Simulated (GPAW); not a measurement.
# Cl K ELNES/XANES of AgCl (P2_1/m) from DFT

Aim: the near-edge shape at the Cl K edge of AgCl (P2_1/m), and what the core hole does to it.

Method: X-ray absorption from dipole matrix elements to empty bands, plane-wave PAW LDA, in GPAW 26.7.0.

## Step 1: Set-up

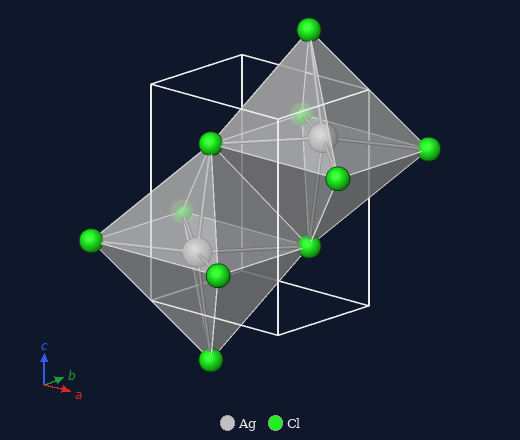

The starting structure, seen from a free direction (silver light grey, chlorine green). Some periodic images of atoms are drawn too.

As a file:

```cif
data_structure
_symmetry_space_group_name_H-M 'P 1'
_symmetry_Int_Tables_number 1
_cell_length_a 3.9269
_cell_length_b 4.0030
_cell_length_c 5.5994
_cell_angle_alpha 90.000
_cell_angle_beta 95.628
_cell_angle_gamma 90.000
_cell_volume 87.60
loop_
_atom_site_label
_atom_site_type_symbol
_atom_site_fract_x
_atom_site_fract_y
_atom_site_fract_z
_atom_site_occupancy
Ag1 Ag 0.81598 0.75000 0.78192 1
Ag2 Ag 0.18402 0.25000 0.21808 1
Cl3 Cl 0.29234 0.25000 0.73744 1
Cl4 Cl 0.70766 0.75000 0.26256 1
```

## Step 2: The field without a hole

The ground state comes first: it tells whether the system has a gap, which decides how the excited electron is treated.

File scf.py:

```python
import numpy as np
from ase import Atoms
from ase.parallel import parprint, paropen
from gpaw import GPAW, PW, FermiDirac, Mixer, MixerDif, setup_paths
from gpaw.test import gen
setup_paths.insert(0, '.')
gen('Cl', name='nch1s', xcname='LDA', corehole=(1, 0, 0), write_xml=True)
from gpaw.mpi import world
world.barrier()

atoms = Atoms('Ag2Cl2',
    cell=[[3.926879, 0, 0],
     [0, 4.003047, 0],
     [-0.549155, 0, 5.572425]],
    scaled_positions=[[0.815981, 0.75, 0.781919],
     [0.184019, 0.25, 0.218081],
     [0.292342, 0.25, 0.737436],
     [0.707658, 0.75, 0.262564]],
    pbc=True)
atoms.calc = calc = GPAW(legacy_gpaw=True, mode=PW(430, force_complex_dtype=True), xc='LDA', setups={2: 'nch1s'},
    kpts={'size': (6, 6, 5), 'gamma': True}, occupations=FermiDirac(0.05),
    charge=0, mixer=Mixer(0.1, 5, 50), maxiter=150,
    convergence={'density': 0.0001, 'eigenstates': 1e-6}, txt='scf.txt')
energy = atoms.get_potential_energy() + calc.get_reference_energy()
ef = calc.get_fermi_level()
out = dict(energy=energy, fermi=ef, forces=atoms.get_forces().tolist())
parprint(f'all-electron energy {energy:.4f} eV, Fermi level {ef:.4f} eV')
ev = np.array([[calc.get_eigenvalues(k, s) for k in range(len(calc.get_ibz_k_points()))] for s in range(calc.get_number_of_spins())])
out['homo'], out['lumo'], out['counts'] = ev[ev < ef].max(), ev[ev > ef].min(), sorted(set((ev < ef).sum((0, 2)).tolist()))
out['filled'] = (ev[:, 0] < ef).sum(1).tolist()
import json
with paropen('out.json', 'w') as f:
    json.dump(out, f)
```

Started as:

```console
$ OMP_NUM_THREADS=1 mpirun -n 4 gpaw python scf.py
```

Numbers of over 12 decimals in the logs are rounded to 6 here.

What it wrote:

```text
Input parameters:
  convergence: {density: 0.0001,
                eigenstates: 1e-06}
  kpts: {gamma: True,
         size: (6, 6, 5)}
  maxiter: 150
  mixer: {backend: pulay,
          beta: 0.1,
          method: separate,
          nmaxold: 5,
          weight: 50}
  mode: {ecut: 430.0,
         force_complex_dtype: True,
         name: pw}
  occupations: {fixmagmom: False,
                name: fermi-dirac,
                width: 0.05}
  setups: {2: nch1s}

Initialize ...

[... PAW data sets ...]

Reference energy: -313967.323777  # eV

Spin-paired calculation

[... convergence settings ...]
Symmetries present (total): 1
  [... symmetry matrices ...]

180 k-points: 6 x 6 x 5 Monkhorst-Pack grid + [1/12,1/12,0.000000]
92 k-points in the irreducible part of the Brillouin zone
       k-points in crystal coordinates                weights
   0:     0.00000000    0.00000000    0.00000000          1/180
   1:     0.00000000    0.00000000    0.20000000          2/180
   2:     0.00000000    0.00000000    0.40000000          2/180
   3:     0.00000000    0.16666667   -0.40000000          2/180
   4:     0.00000000    0.16666667   -0.20000000          2/180
   5:     0.00000000    0.16666667    0.00000000          2/180
   6:     0.00000000    0.16666667    0.20000000          2/180
   7:     0.00000000    0.16666667    0.40000000          2/180
   8:     0.00000000    0.33333333   -0.40000000          2/180
   9:     0.00000000    0.33333333   -0.20000000          2/180
          ...
  91:     0.50000000    0.50000000    0.40000000          2/180

Wave functions: Plane wave expansion
  Cutoff energy: 430.000 eV
  Number of coefficients (min, max): 1745, 1787
  Pulay-stress correction: 0.000000 eV/Ang^3 (de/decut=0.000000)
  Using FFTW library
  Wavefunction extrapolation:
    Improved wavefunction reuse through dual PAW basis

Occupation numbers: Fermi-Dirac:
  width: 0.0500  # eV

Eigensolver
   Davidson(niter=2)

Densities:
  Coarse grid: 20*20*27 grid
  Fine grid: 40*40*54 grid
  Total Charge: 0.000000

Density mixing:
  Method: separate
  Backend: pulay
  Linear mixing parameter: 0.1
  old densities: 5
  Width of damping distribution: 1.1
  Damping of long wavelength oscillations: 50

[... Hamiltonian set-up ...]
Number of atoms: 4
Number of atomic orbitals: 32
Number of bands in calculation: 32
Number of valence electrons: 48
Bands to converge: occupied

... initialized

Initializing position-dependent things.

Density initialized from atomic densities
Creating initial wave functions:
  32 bands from LCAO basis set

              Ag
        Cl

             Cl
       Ag

Atomic positions and initial magnetic moments

Positions:
   0 Ag     2.774864    3.002285    4.357185    ( 0.0000,  0.0000,  0.0000)
   1 Ag     0.602860    1.000762    1.215240    ( 0.0000,  0.0000,  0.0000)
   2 Cl     0.743025    1.000762    4.109307    ( 0.0000,  0.0000,  0.0000)
   3 Cl     2.634699    3.002285    1.463118    ( 0.0000,  0.0000,  0.0000)

Unit cell:
           periodic     x           y           z      points  spacing
  1. axis:    yes    3.926879    0.000000    0.000000    20     0.1954
  2. axis:    yes    0.000000    4.003047    0.000000    20     0.2002
  3. axis:    yes   -0.549155    0.000000    5.572425    27     0.2064

  Lengths:   3.926879   4.003047   5.599419
  Angles:   90.000000  95.628249  90.000000

Effective grid spacing dv^(1/3) = 0.2009

iter:   1   -13.731610
iter:   2   -13.614948   -1.84  -1.58
iter:   3   -13.438397   -2.13  -1.65
iter:   4   -13.438349   -3.82  -1.88
iter:   5   -13.449445c  -3.06  -1.88
iter:   6   -13.433492c  -3.50  -2.03
iter:   7   -13.420113   -3.43  -2.60
iter:   8   -13.418962c  -4.21  -3.05
iter:   9   -13.418928c  -5.37  -3.32
iter:  10   -13.418806c  -5.14  -3.56
iter:  11   -13.418807c  -6.57c -4.38c

Converged after 11 iterations.

Dipole moment: (0.000000, 0.000000, -0.000000) |e|*Ang

Energy contributions relative to reference atoms: (reference = -313967.323777)

Kinetic:         +6.242415
Potential:       -7.612187
External:        +0.000000
XC:             -12.102544
Entropy (-ST):   -0.000086
Local:           +0.053552
SIC:             +0.000000
--------------------------
Free energy:    -13.418850
Extrapolated:   -13.418807

Showing only first 2 kpts
 Kpt  Band  Eigenvalues  Occupancy
  0    22      1.69912    2.00000
  0    23      1.91433    2.00000
  0    24      3.87090    0.02187
  0    25      5.69676    0.00000

  1    22      1.78051    2.00000
  1    23      2.08264    2.00000
  1    24      4.54875    0.00000
  1    25      6.00880    0.00000

Fermi level: 3.64564

Gap: 0.549 eV
Transition (v -> c):
  (s=0, k=78, n=23, [0.50, 0.00, 0.40]) -> (s=0, k=0, n=24, [0.00, 0.00, 0.00])
Direct/indirect transitions are different
Direct gap: 1.957 eV
Transition at: (s=0, k=0, n=23, [0.00, 0.00, 0.00])

Forces in eV/Ang:
  0 Ag   -0.02371    0.00000   -0.01621
  1 Ag    0.02371   -0.00000    0.01621
  2 Cl   -0.10547   -0.00000    0.09446
  3 Cl    0.10547    0.00000   -0.09446
Scalar-relativistic atomic LDA calculation for Cl (Chlorine, Z=17)
Core hole in 1s state (1s occupation: 2.0)
450 radial gridpoints.
|------------------------------------------------|
|------------------------------------------------|
[... the atom generator's iteration count ...]

Energy contributions:
-------------------------
Kinetic:     +461.711596
XC:           -26.712365
Potential:   -895.068763
-------------------------
Total:       -460.069532

state      eigenvalue         ekin         rmax
-----------------------------------------------
1s^2.0 :  -100.742161   137.761138        0.060
2s^2.0 :    -9.249220    21.499282        0.363
2p^6.0 :    -7.042117    20.643037        0.301
3s^2.0 :    -0.760282     3.449200        1.278
3p^5.0 :    -0.319739     2.486826        1.424
-----------------------------------------------
(units: Bohr and Hartree)

Generating PAW setup
Kinetic energy of the core from tauc = 443.785911
Cutoffs:
rc(s)=1.500
rc(p)=1.500
rc(d)=1.500
rc(vbar)=1.350
rc(comp)=1.500
rc(nct)=1.500

Kinetic energy of the core states: 442.379064
Charge: 0.0
Core electrons: 10.0
Valence electrons: 7.0
Pseudo-core charge: 0.174518
Shape function alpha=4.444
Pseudo-electron charge 7.502891
state    eigenvalue         norm
--------------------------------
3s(2) :    -0.760282     1.143215
*s    :     0.239718
3p(5) :    -0.319739     1.008389
*p    :     0.680261
*d    :     0.000000
--------------------------------

Diagonalizing with gridspacing h=0.050

state   all-electron     PAW
-------------------------------
3s:      -0.760282    -0.760987
3p:      -0.319739    -0.320416
*d:                    0.046341
*f:                    0.076040
-------------------------------
all-electron energy -313980.7426 eV, Fermi level 3.6456 eV
```

Wall time 16 s (4 MPI ranks of Intel Xeon Platinum 8375C at 2.90GHz (Ice Lake), shared host); peak memory 0.22 GiB.

The mesh shows a gap of 0.55 eV, so the hole is first treated in a charged cell, without the excited electron.

## Step 3: Spectrum without a core hole, Cl atom 3

Without a hole the spectrum is the empty density of states of the right symmetry on the absorber, weighted by matrix elements. It needs only the small cell and serves as the baseline. The data set with a hole of occupation 0 only carries the core orbital.

The absorber has 3 Ag at 2.77 Å, 2 Ag at 2.86 Å and 1 Ag at 2.90 Å (distorted octahedral, site symmetry m).

File xas.py:

```python
import numpy as np
from ase import Atoms
from ase.parallel import parprint, paropen
from gpaw import GPAW, PW, FermiDirac, Mixer, MixerDif, setup_paths
from gpaw.test import gen
setup_paths.insert(0, '.')
gen('Cl', name='nch1s', xcname='LDA', corehole=(1, 0, 0), write_xml=True)
from gpaw.mpi import world
world.barrier()

atoms = Atoms('Ag2Cl2',
    cell=[[3.926879, 0, 0],
     [0, 4.003047, 0],
     [-0.549155, 0, 5.572425]],
    scaled_positions=[[0.815981, 0.75, 0.781919],
     [0.184019, 0.25, 0.218081],
     [0.292342, 0.25, 0.737436],
     [0.707658, 0.75, 0.262564]],
    pbc=True)
atoms.calc = calc = GPAW(legacy_gpaw=True, mode=PW(430, force_complex_dtype=True), xc='LDA', setups={2: 'nch1s'},
    kpts={'size': (6, 6, 5), 'gamma': True}, occupations=FermiDirac(0.02),
    charge=0, mixer=Mixer(0.1, 5, 50), maxiter=150,
    convergence={'density': 0.0001, 'eigenstates': 1e-6}, txt='scf.txt')
energy = atoms.get_potential_energy() + calc.get_reference_energy()
ef = calc.get_fermi_level()
out = dict(energy=energy, fermi=ef, forces=atoms.get_forces().tolist())
parprint(f'all-electron energy {energy:.4f} eV, Fermi level {ef:.4f} eV')
ev = np.array([[calc.get_eigenvalues(k, s) for k in range(len(calc.get_ibz_k_points()))] for s in range(calc.get_number_of_spins())])
out['homo'], out['lumo'], out['counts'] = ev[ev < ef].max(), ev[ev > ef].min(), sorted(set((ev < ef).sum((0, 2)).tolist()))
out['filled'] = (ev[:, 0] < ef).sum(1).tolist()

from ase.units import Ha
from gpaw.xas import dipole_matrix_elements
nb = int(calc.get_number_of_electrons() / 2) + 55
top, nb = nb, nb + 8 + nb // 12
nscf = calc.fixed_density(kpts={'size': (6, 6, 4), 'gamma': True}, nbands=nb,
    convergence={'bands': top, 'eigenstates': 5e-3}, maxiter=60, txt='nscf.txt')
cell = atoms.cell.array
ops = [cell.T @ U.T @ np.linalg.inv(cell.T) for U in nscf.wfs.kd.symmetry.op_scc]
filled = [24]  # bands filled in the ground state, by spin
E = np.arange(-25, 34, 0.1)
fwhm = np.interp(E, [4, 25], [0.9, 3.5])
Y, X, zero, highest = 0, 0, 1e9, 1e9
for spin in range(nscf.get_number_of_spins()):
    wfs = nscf.wfs
    mine = wfs.bd.get_slice()  # this rank's bands
    A = dipole_matrix_elements(wfs.setups[2])
    eps = np.zeros((wfs.kd.nibzkpts, nb))
    d = np.zeros((3, A.shape[1], wfs.kd.nibzkpts, nb), complex)
    for kpt in wfs.kpt_u:
        if kpt.s == spin and 2 in kpt.P_ani:
            eps[kpt.k, mine] = kpt.eps_n * Ha
            d[:, :, kpt.k, mine] = (kpt.weight * wfs.nspins / 2) ** 0.5 * np.inner(A, kpt.P_ani[2])
    world.sum(eps)
    world.sum(d)
    T = np.einsum('amkn,bmkn->abkn', d, d.conj()).real
    T = sum(np.einsum('ai,ijkn,bj->abkn', R, T, R) for R in ops) / len(ops)
    empty = np.ones_like(eps, bool) & (np.arange(nb) >= filled[spin])
    zero, highest = min(zero, eps[empty].min()), min(highest, eps[:, top - 1].min())
    lines = [(eps, T, empty)] if spin == 0 else lines + [(eps, T, empty)]
for eps, T, empty in lines:
    f = np.einsum('aakn->akn', T).reshape(3, -1)
    x = eps.ravel() - zero
    w = np.interp(x, E, fwhm) / 2.35482
    g = np.exp(-0.5 * ((E[:, None] - x) / w) ** 2) / (w * (2 * np.pi) ** 0.5)
    Y = Y + (f * empty.ravel()) @ g.T
    X = X + (f * ~empty.ravel()) @ g.T
out.update(E=E.round(2).tolist(), xas=Y.tolist(), xes=X.tolist(), zero=zero, valid=highest - zero, nk=len(eps), nb=nb)
for i in range(0, len(E), 10):
    parprint(f'{E[i]:7.2f}', *(f'{v:10.3e}' for v in Y[:, i]))
import json
with paropen('out.json', 'w') as f:
    json.dump(out, f)
```

Started as:

```console
$ OMP_NUM_THREADS=1 mpirun -n 4 gpaw python xas.py
```

What it wrote:

```text
Input parameters:
  convergence: {density: 0.0001,
                eigenstates: 1e-06}
  kpts: {gamma: True,
         size: (6, 6, 5)}
  maxiter: 150
  mixer: {backend: pulay,
          beta: 0.1,
          method: separate,
          nmaxold: 5,
          weight: 50}
  mode: {ecut: 430.0,
         force_complex_dtype: True,
         name: pw}
  occupations: {fixmagmom: False,
                name: fermi-dirac,
[...]
*p    :     0.680261
*d    :     0.000000
--------------------------------

Diagonalizing with gridspacing h=0.050

state   all-electron     PAW
-------------------------------
3s:      -0.760282    -0.760987
3p:      -0.319739    -0.320416
*d:                    0.046341
*f:                    0.076040
-------------------------------
all-electron energy -313980.7426 eV, Fermi level 3.6070 eV
[...]
32.00  1.842e-06  2.040e-06  1.979e-06
  33.00  1.824e-06  1.893e-06  1.967e-06
[key lines of the parts left out:]
Converged after 11 iterations.
Dipole moment: (0.000000, 0.000000, -0.000000) |e|*Ang
Free energy:    -13.418837
Fermi level: 3.60705
```

Elapsed: 35 s, on 4 MPI ranks; peak memory 0.35 GiB.

The Cl K spectrum, Cl atom 3, no core hole (energy from the lowest empty level; intensity scaled to a mean of 1 over the first 20 eV; polarised curves are means over the symmetry-equivalent atoms):

```tsv
E (eV)	isotropic	ε ∥ x	ε ∥ y	ε ∥ z
-2.0	0.00	0.00	0.00	0.00
-0.5	0.00	0.00	0.00	0.00
1.0	0.17	0.15	0.14	0.21
2.5	1.46	1.64	1.31	1.44
4.0	1.24	1.18	1.50	1.03
5.5	1.20	1.16	1.25	1.20
7.0	2.28	2.29	2.41	2.14
8.5	1.43	1.41	1.36	1.54
10.0	0.69	0.69	0.66	0.73
11.5	0.55	0.58	0.47	0.62
13.0	0.43	0.44	0.40	0.45
14.5	0.64	0.67	0.65	0.59
16.0	0.99	0.99	1.06	0.93
17.5	1.18	1.15	1.20	1.17
19.0	1.02	1.00	1.02	1.05
20.5	1.00	0.94	1.03	1.02
22.0	1.00	0.99	0.97	1.05
23.5	0.96	1.00	0.88	1.01
25.0	1.06	1.09	1.02	1.08
26.5	1.32	1.36	1.31	1.28
28.0	1.39	1.44	1.43	1.31
29.5	1.21	1.21	1.30	1.12
31.0	1.03	0.99	1.11	1.00
```

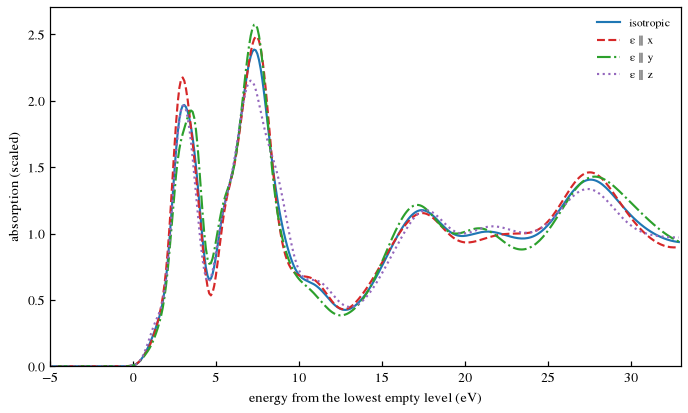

The Cl K edge, Cl atom 3, no core hole: main maxima at 3.1, 7.3 and 17.4 eV.

Main maxima below 24 eV (height): 3.1 eV (1.97), 7.3 eV (2.39) and 17.4 eV (1.18). A K edge sees empty p states on the absorber.

The same matrix elements for filled bands give the Cl K emission of Cl atom 3 (ground-state approximation; energy from the lowest empty level, largest value 1):

```tsv
E (eV)	emission
-24.0	0.00
-22.5	0.00
-21.0	0.00
-19.5	0.00
-18.0	0.00
-16.5	0.00
-15.0	0.00
-13.5	0.00
-12.0	0.00
-10.5	0.00
-9.0	0.00
-7.5	0.00
-6.0	0.04
-4.5	0.97
-3.0	0.23
-1.5	0.54
0.0	0.03
1.5	0.00
3.0	0.00
```

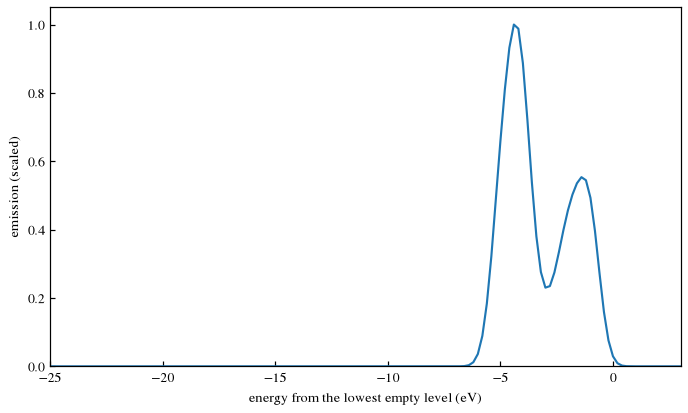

X-ray emission from the filled bands.

Emission maxima: -4.4 eV (1.00) and -1.4 eV (0.55).

## Step 4: Reference energy of the supercell

The photon energy needs a difference of total energies, so the cell and mesh of the coming hole run are first run without a hole.

scf.py, as its differences from that of step 2:

```diff
@@ -10,13 +10,17 @@
 
-atoms = Atoms('Ag2Cl2',
-    cell=[[3.926879, 0, 0],
-     [0, 4.003047, 0],
-     [-0.549155, 0, 5.572425]],
-    scaled_positions=[[0.815981, 0.75, 0.781919],
-     [0.184019, 0.25, 0.218081],
-     [0.292342, 0.25, 0.737436],
-     [0.707658, 0.75, 0.262564]],
+atoms = Atoms('Ag4Cl4',
+    cell=[[-3.926879, 4.003047, 0],
+     [-3.926879, -4.003047, 0],
+     [3.377724, 0, 5.572425]],
+    scaled_positions=[[0.357969, 0.607969, 0.781919],
+     [0.857969, 0.107969, 0.781919],
+     [0.142031, 0.892031, 0.218081],
+     [0.642031, 0.392031, 0.218081],
+     [0.347547, 0.097547, 0.737436],
+     [0.847547, 0.597547, 0.737436],
+     [0.152453, 0.402453, 0.262564],
+     [0.652453, 0.902453, 0.262564]],
     pbc=True)
-atoms.calc = calc = GPAW(legacy_gpaw=True, mode=PW(430, force_complex_dtype=True), xc='LDA', setups={2: 'nch1s'},
-    kpts={'size': (6, 6, 5), 'gamma': True}, occupations=FermiDirac(0.05),
+atoms.calc = calc = GPAW(legacy_gpaw=True, mode=PW(430, force_complex_dtype=True), xc='LDA', setups={4: 'nch1s'},
+    kpts={'size': (4, 4, 3), 'gamma': True}, occupations=FermiDirac(0.02),
     charge=0, mixer=Mixer(0.1, 5, 50), maxiter=150,
```

Started as:

```console
$ OMP_NUM_THREADS=1 mpirun -n 4 gpaw python scf.py
```

What it wrote:

```text
Input parameters:
  convergence: {density: 0.0001,
                eigenstates: 1e-06}
  kpts: {gamma: True,
         size: (4, 4, 3)}
  maxiter: 150
  mixer: {backend: pulay,
          beta: 0.1,
          method: separate,
          nmaxold: 5,
          weight: 50}
  mode: {ecut: 430.0,
         force_complex_dtype: True,
         name: pw}
  occupations: {fixmagmom: False,
                name: fermi-dirac,
[...]
3s(2) :    -0.760282     1.143215
*s    :     0.239718
3p(5) :    -0.319739     1.008389
*p    :     0.680261
*d    :     0.000000
--------------------------------

Diagonalizing with gridspacing h=0.050

state   all-electron     PAW
-------------------------------
3s:      -0.760282    -0.760987
3p:      -0.319739    -0.320416
*d:                    0.046341
*f:                    0.076040
-------------------------------
all-electron energy -627961.4849 eV, Fermi level 3.6021 eV
[key lines of the parts left out:]
Converged after 13 iterations.
Dipole moment: (-0.000000, 0.000000, -0.000000) |e|*Ang
Free energy:    -26.837302
Fermi level: 3.60214
```

It took 25 s on 4 MPI ranks; peak memory 0.25 GiB.

Reference energy: -627961.485 eV with the cores included.

[end of part 1 of 3]

[Banner, clock and machine lines of the logs are left out without a mark of their own.]

[Logs are printed without paths, hosts, clocks, repeated set-up lines and the standing remarks that a program may print on its own settings, such as how far it seeks lower states.]

[Hosts, paths, dates, database ids (printed as entryN), source tags and the programs' standing remarks are cut or masked in the printed files.]

[Lists of maxima count a maximum above −3 eV only where it reaches 4 % of the highest in the window and stands out from its surroundings by 2 % of it (1.5 % where it reaches 55 %); shoulders and weaker maxima are passed over, and of the rest the first, up to two pre-edge ones and the few strongest are named.]
